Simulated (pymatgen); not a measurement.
# X-ray and neutron powder patterns of MgF₂

Sellaite (MgF₂) (space group P4₂/mnm, No. 136), a = 4.625 Å and c = 3.052 Å. Both patterns were computed from this one structure by kinematic theory, for Cu Kα₁ radiation (1.5406 Å) and neutrons of 1.5402 Å (nuclear scattering alone). The axis Q = 4π sin θ/λ doesn’t depend on the wavelength, so lines of the same planes stand at the same place.

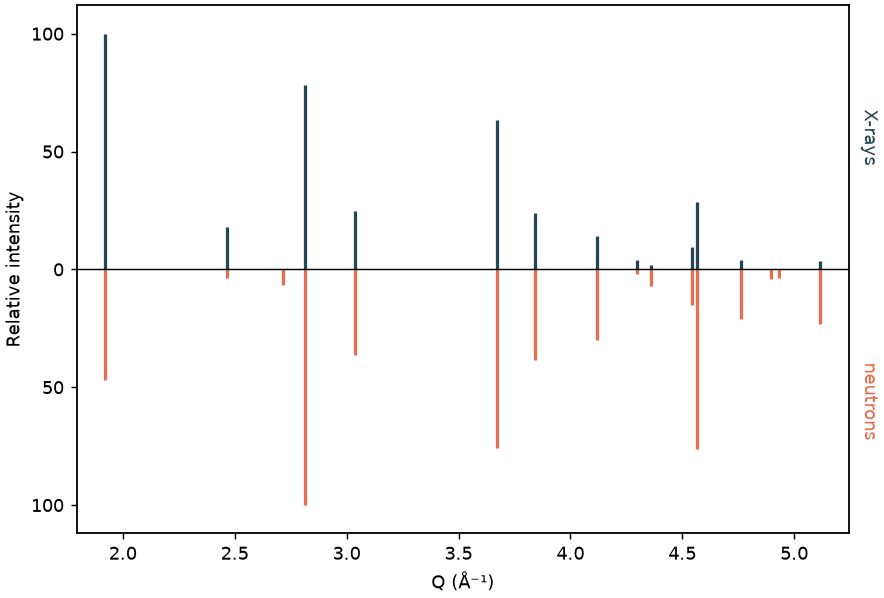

In the range that both cover, (110) (d = 3.270 Å) is the strongest line with X-rays and (111) (d = 2.231 Å) with neutrons. (301) goes from 29 % with X-rays to 76 % with neutrons. (110) goes from 100 % with X-rays to 47 % with neutrons. X-rays scatter from electrons, so Mg with 12 of them outweighs F with 9, and the atoms' scattering falls off towards high Q. Neutrons scatter from nuclei, without such a fall-off, and with scattering lengths that have nothing to do with the number of electrons: 5.4 fm for Mg and 5.7 fm for F. The X-ray pattern was computed with B factors of 1.4 to 1.8 Å², the neutron pattern with B factors of 1.2 to 1.3 Å². Both patterns are scaled to their strongest line in the range shown; lines under about 1 % are missing.

Measured cost of the runs behind these results (pymatgen, MgF2), all on 1 thread of Arm Neoverse V1, shared host:

| run | wall time |
| --- | --- |
| X-ray powder pattern | 1.4 s |
| neutron powder pattern | 1.4 s |
